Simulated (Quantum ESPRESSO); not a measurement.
The system is AlN, space group F-43m.

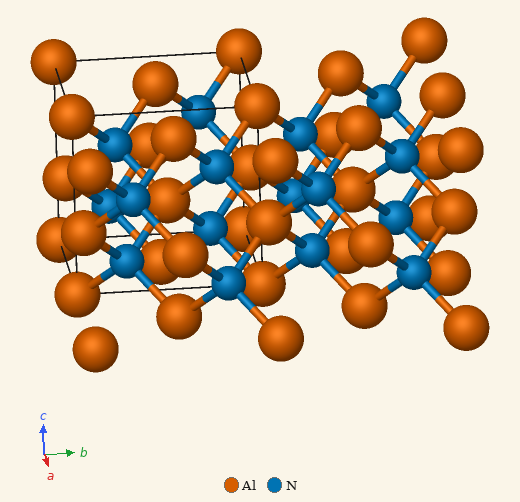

The structure (aluminium orange, nitrogen blue). Bonds to atoms that aren't drawn are left out. 2×2×1 conventional cells are drawn. Some periodic images of atoms are drawn too.

```xyz
2
Lattice="-2.1665 0.0000 2.1665 0.0000 2.1665 2.1665 -2.1665 2.1665 0.0000" Properties=species:S:1:pos:R:3 pbc="T T T"
Al    0.0000    0.0000    0.0000
N    -3.2497    3.2497    3.2497
```

Method: DFT LDA, scalar-relativistic, plane waves, PseudoDojo norm-conserving pseudopotentials (Quantum ESPRESSO 7.5). Run with cutoff 92 Ry, 8×8×8 k-mesh, fixed occupations, acoustic sum rule “simple”.

Unit eigenvectors of the mass-weighted matrix after the sum rule; no LO-TO term.

Question: What does the calculation give for the vibrational modes at Γ?

2 atoms give 6 modes, of which three are translations at zero and 3 are optical. In the optical mode the centre of mass rests, so N takes the share M(Al)/(M(N) + M(Al)) = 66 % of the kinetic energy. The highest mode in this list at Γ, 669.5 cm⁻¹, has its largest share on N (66 % of the kinetic energy).

Modes at Γ, with each element's share of the kinetic energy:

| mode | frequency (cm⁻¹) | symmetry | Al % | N % |
| --- | --- | --- | --- | --- |
| 1 | 0.0 | acoustic | 66 | 34 |
| 2 | 0.0 | acoustic | 66 | 34 |
| 3 | 0.0 | acoustic | 66 | 34 |
| 4 | 669.5 | T2 | 34 | 66 |
| 5 | 669.5 | T2 | 34 | 66 |
| 6 | 669.5 | T2 | 34 | 66 |

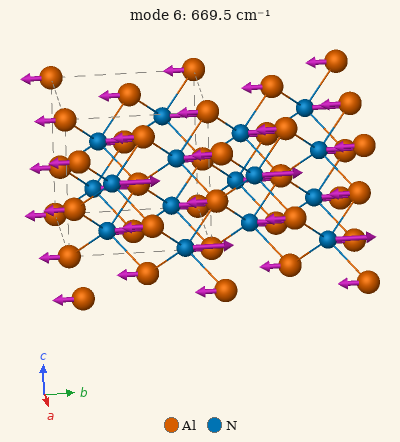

Displacement patterns of mode 6 at Γ; arrows are exaggerated.

Measured cost of this study's runs, whether or not they are used above (LDA, AlN, 2 atoms, k-mesh 8×8×8, cutoff 92 Ry), on shared hosts:

| program | run | hardware | wall time |
| --- | --- | --- | --- |
| Quantum ESPRESSO's pw.x | SCF | 4 MPI ranks of Arm Neoverse V1 | 3.9 s |
| Quantum ESPRESSO's ph.x | phonons by linear response | 4 MPI ranks of Arm Neoverse V1 | 31 s |
| Quantum ESPRESSO's dynmat.x | zone-centre modes, IR and Raman | 1 thread of Arm Neoverse V1 | 0.45 s |

Each time is that of one step. Some steps read the files of earlier runs, which need not all be listed here.

[Host names and launcher messages were left out of these logs when they were recorded.]

[Logs are printed without paths, hosts, clocks, repeated set-up lines and the standing remarks that a program may print on its own settings, such as how far it seeks lower states.]

[Hosts, paths, dates, database ids (printed as entryN), source tags and the programs' standing remarks are cut or masked in the printed files.]
